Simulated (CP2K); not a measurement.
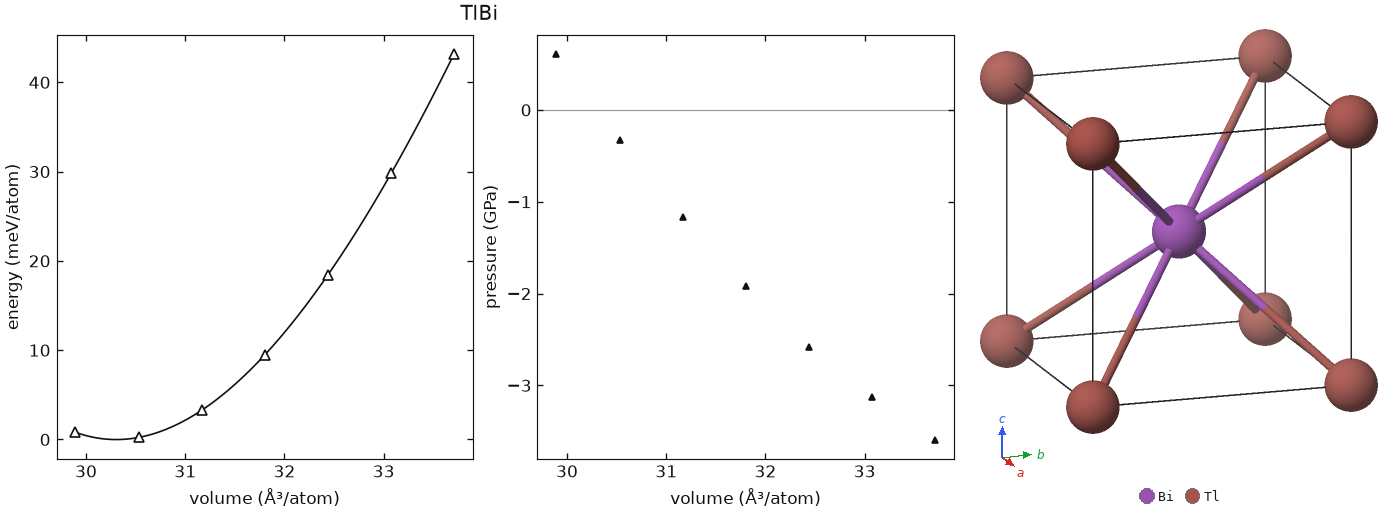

The figure shows the energy and pressure against volume for TlBi, space group Pm-3m (No. 221). The conventional cell is drawn beside the plot.

Starting cell:
```yaml
crystal:
  lattice:
    - [3.99171, 0.00000, 0.00000]
    - [0.00000, 3.99171, 0.00000]
    - [0.00000, 0.00000, 3.99171]
  atoms:
    - { symbol: Bi, position: [0.50000, 0.50000, 0.50000] }
    - { symbol: Tl, position: [0.00000, 0.00000, 0.00000] }
```

How it was computed, with CP2K 2026.2: DFT in Gaussian orbitals with a plane-wave density, no spin polarisation; energies at scaled volumes of the given cell, shape and fractions fixed, counted from the fit's minimum, third-order Birch-Murnaghan fit. Level: PBE with D4.

k mesh 7×7×7; occupations Methfessel–Paxton; smearing width 0.1 eV; potentials GTH PBE with UZH TZVP basis; density cutoff 6123 eV; program settings ngrids 4, basis sets Bi TZVP-MOLOPT-PBE-GTH-q5, basis sets Tl TZVP-MOLOPT-PBE-GTH-q13, cutoff ry 450 Ry, rel cutoff ry 60 Ry.

### How stiff is the solid, and where is its volume at rest?

A third-order Birch–Murnaghan fit gives V0 = 30.30 Å³/atom, B0 = 45.6 GPa and B′ = 5.5.

### How does the pressure vary with volume?

It falls from 0.61 GPa at volume 29.89 Å³/atom to −3.59 GPa at 33.71 Å³/atom, and changes sign near 30.31 Å³/atom.

Keep in mind: spin-orbit coupling left out, heavy elements.

The computed values:

| volume (Å³/atom) | energy (meV/atom) | pressure (GPa) |
| --- | --- | --- |
| 29.89 | 0.80 | 0.61 |
| 30.53 | 0.26 | −0.33 |
| 31.17 | 3.27 | −1.17 |
| 31.80 | 9.45 | −1.92 |
| 32.44 | 18.42 | −2.58 |
| 33.07 | 29.79 | −3.13 |
| 33.71 | 43.16 | −3.59 |

Run time: the PBE+D4 equation of state behind this (2 atoms in its input) took 5 min of wall time on one thread of Arm Neoverse V1. The host was shared, so the time is rough.
